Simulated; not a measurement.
The input:

```
crystal:
  lattice:
    - [4.2505107316, 0.0, 0.0]
    - [0.0, 4.2505107316, 0.0]
    - [0.0, 0.0, 5.0826543635]
  atoms:
    - { symbol: Hg, position: [0.0, 0.0, 0.0] }
    - { symbol: Sb, position: [0.5, 0.5, 0.0] }
    - { symbol: S, position: [0.5, 0.5, 0.5] }
basis:
  ecutwfc: 420
kpoints:
  mp_grid: { grid: [12, 12, 10] }
  band_path:
    path:
      - [[0.0, 0.0, 0.0], [0.0, 0.5, 0.0], [0.5, 0.5, 0.0], [0.0, 0.0, 0.0], [0.0, 0.0, 0.5], [0.0, 0.5, 0.5], [0.5, 0.5, 0.5], [0.0, 0.0, 0.5]]
      - [[0.0, 0.5, 0.0], [0.0, 0.5, 0.5]]
      - [[0.5, 0.5, 0.0], [0.5, 0.5, 0.5]]
    npoints: 14
hamiltonian:
  xc: pbe
scf:
  occupations: { method: gaussian, width: 0.1 }
  n_extra_bands: 7
output:
  forces: true
  stress: true
  eigenvalues: true
  populations: true
  dos: { projected: true, de: 0.02, nscf_kmesh: { grid: [15, 15, 12] } }
  bader: true
  write_density: true
  write_potential: true
  elf: true
  volumetric_format: npy
```

Command:
```bash
dft run input.yaml --threads 1 --pin off --max-ram 2560MiB --backend cpu --events-out ev --progress --plain --runs-dir out
```

What will the band structure look like? The path is Γ–X–M–Γ–Z–R–A–Z|X–R|M–A.

A metal: 2 bands cross the Fermi level along this path. Bands cross the Fermi level on X–M, M–Γ, Γ–Z, Z–R, R–A, A–Z and M–A, and not on Γ–X and X–R. At Γ the nearest levels lie 1.38 eV below and 1.02 eV above the Fermi level.

The structure is an invented one, so it need not be a known or stable phase. Spin-orbit coupling is left out, which matters for Hg.

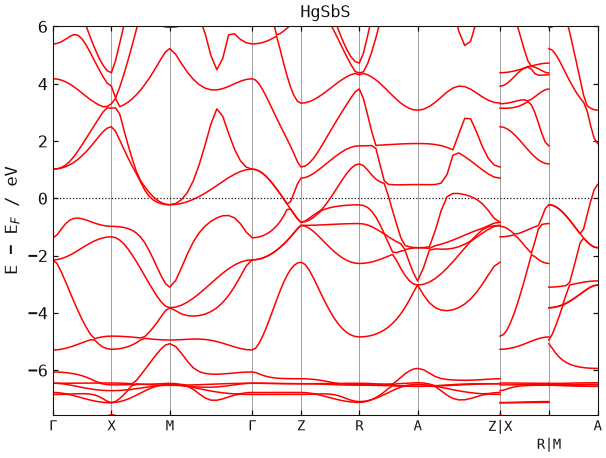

Band structure. Energies are counted from the Fermi level.

The PBE single point behind this (3 atoms in its input) took 56 s on one thread of Arm Neoverse V2, with a peak memory of 0.68 GiB. The host was shared, so the time is rough. The program was a development build.
